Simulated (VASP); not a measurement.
# GW-BSE spectrum of SiO2

Wanted: the lowest vertical excitons of SiO2 and its absorption. The cell has space group I-42d. The start is a cell from a database of measured crystal structures.

Method: LDA; plane waves and PAW (Si_GW, O_GW), in the first sound run; inputs show where later runs differ, in VASP 6.6.1.

## 1. Starting point

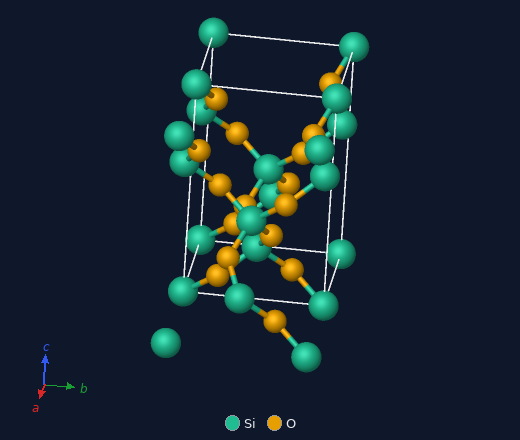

Start, viewed slightly off an axis; silicon teal, oxygen orange. 2×1×1 cells are drawn. This picture shows the conventional cell, with its axes. Bonds to atoms that aren't drawn are left out. Some periodic images of atoms are drawn too.

## 2. Ground state

The orbitals come from a self-consistent LDA run with a tight EDIFF and a narrow smearing. KPOINTS_OPT adds the bands along a path, which shows whether the mesh holds the band edges.

INCAR

```
SYSTEM = SiO2
PREC = Accurate
ENCUT = 440
EDIFF = 1E-08
NELM = 100
ISMEAR = 0
SIGMA = 0.01
LREAL = .FALSE.
ALGO = Normal
GGA = CA
NBANDS = 22
LORBIT = 11
LWAVE = .TRUE.
LCHARG = .FALSE.
KPAR = 8
```

POSCAR

```
SiO2
1.0
   -2.3740500000      2.3740500000      3.7440000000
    2.3740500000     -2.3740500000      3.7440000000
    2.3740500000      2.3740500000     -3.7440000000
Si O
2 4
Direct
    0.0000000000      0.0000000000      0.0000000000
    0.7500000000      0.2500000000      0.5000000000
    0.9983800000      0.6250000000      0.8733800000
    0.3750000000      0.2483800000      0.3733800000
    0.7516200000      0.1250000000      0.1266200000
    0.8750000000      0.0016200000      0.6266200000
```

KPOINTS

```
Automatic mesh
0
Gamma
6 6 6
0 0 0
```

KPOINTS_OPT

```
Line mode
12
Line-mode
Reciprocal
  0.00000000   0.00000000   0.00000000 GAMMA
  0.50000000  -0.50000000   0.00000000 X

  0.50000000  -0.50000000   0.00000000 X
  0.50000000  -0.50000000   0.20103795 Y

  0.50000000  -0.50000000   0.20103795 Y
  0.35051897  -0.35051897   0.35051897 S

  0.35051897  -0.35051897   0.35051897 S
  0.00000000   0.00000000   0.00000000 GAMMA

  0.00000000   0.00000000   0.00000000 GAMMA
  0.50000000   0.50000000  -0.50000000 Z

  0.50000000   0.50000000  -0.50000000 Z
  0.64948103   0.35051897  -0.35051897 S1

  0.64948103   0.35051897  -0.35051897 S1
  0.50000000   0.00000000   0.00000000 N

  0.50000000   0.00000000   0.00000000 N
  0.75000000  -0.25000000  -0.25000000 P

  0.75000000  -0.25000000  -0.25000000 P
  0.79896205   0.20103795  -0.50000000 Y1

  0.79896205   0.20103795  -0.50000000 Y1
  0.50000000   0.50000000  -0.50000000 Z

  0.50000000  -0.50000000   0.00000000 X
  0.75000000  -0.25000000  -0.25000000 P
```

Potentials, in the order of the species: Si_GW and O_GW (LDA family, release 64).

Run with:

```bash
$ mpirun -np 8 vasp_std
```

Planned after this: empty bands; G0W0; BSE, Tamm-Dancoff; without the electron-hole attraction; independent quasiparticles; summary. Settings of the main run: n valence 4, n conduction 4, direct gap used 8.8499, PAW datasets (Si_GW, O_GW), PAW release LDA 64, 6×6×6 k-mesh, ENCUT 440 eV, ISMEAR 0, SIGMA 0.01 eV.

Q: Predict the BSE, Tamm-Dancoff; and independent quasiparticles.

The Bethe-Salpeter equation puts the lowest vertical singlet excitation at 7.778 eV, 1.07 eV below the direct gap of 8.850 eV; the states within 10 meV of it carry 2 % of the strength of the strongest such group among the lowest 40 states. The attraction moves the centre of weight of eps2 xx over the computed range by -2.44 eV against the run without the attraction. The spectra were run on one mesh, so the distance from the gap isn't shown to be converged; coarse meshes tend to overstate it.

| Item | Value |
| --- | --- |
| BSE, Tamm-Dancoff | lowest vertical excitation 7.778 eV; direct gap 8.850 eV |
| without the electron-hole attraction | lowest vertical excitation 8.851 eV; direct gap 8.850 eV |
| independent quasiparticles | lowest vertical excitation 8.850 eV; direct gap 8.850 eV |

Bands, response cutoff and mesh of the GW step weren't tested in this session. Only the bands set by NBANDSO and NBANDSV form pairs, and any pair above OMEGAMAX = 25 eV is dropped, so the spectrum is that of this window; the window can cut degenerate bands, and the ratio of directions in the curves is that of the window, not of the crystal. The given cell is kept, although it stands at -5.1 GPa at LDA and ENCUT = 440 eV, which holds the mismatch of the given cell with this functional and any basis-set error. The atoms weren't relaxed and carry forces of up to 0.25 eV/Å at LDA in the first static run, so the numbers belong to the given coordinates, and a relaxation would change them. Not tabulated here, as repeats of values shown or as unfit to read for their mesh, reference level or band range: eps2 curves (empty bands); eps1 curves and static values (BSE, empty bands, independent quasiparticles, without the electron-hole attraction); gaps (empty bands); line lists of runs without attraction (independent quasiparticles, without the electron-hole attraction).

Wall times in the study that this comes from, which may hold more runs than are used here (VASP, LDA, SiO2, 6 atoms, k-mesh 6×6×6, cutoff 440 eV), all on 8 MPI ranks of Intel Xeon Platinum 8488C (Sapphire Rapids), shared host:

| run | bands | screening cutoff | runs | wall time |
| --- | --- | --- | --- | --- |
| SCF and bands | – | – | 1 | 38 s |
| empty bands | – | – | 1 | 68 s |
| G0W0 | 192 | 100 eV | 1 | 21 min |
| ALGO = BSE | 192 | 100 eV | 3 | 20 to 72 s each |

Each time is that of one step. Some steps read the files of earlier runs, which need not all be listed here.

[Lines on the potential files, build, host, timing and source positions are cut from VASP's logs without a mark.]

[Logs are printed without paths, hosts, clocks, repeated set-up lines and the standing remarks that a program may print on its own settings, such as how far it seeks lower states.]

[Hosts, paths, dates, database ids (printed as entryN), source tags and the programs' standing remarks are cut or masked in the printed files.]

[Pressures printed for these runs are not shown converged in the cutoff: they can be off by several GPa and have the wrong sign.]

[In band tables of VASP the shares of atoms and orbitals are scaled to a sum of 1 inside the atoms' spheres.]
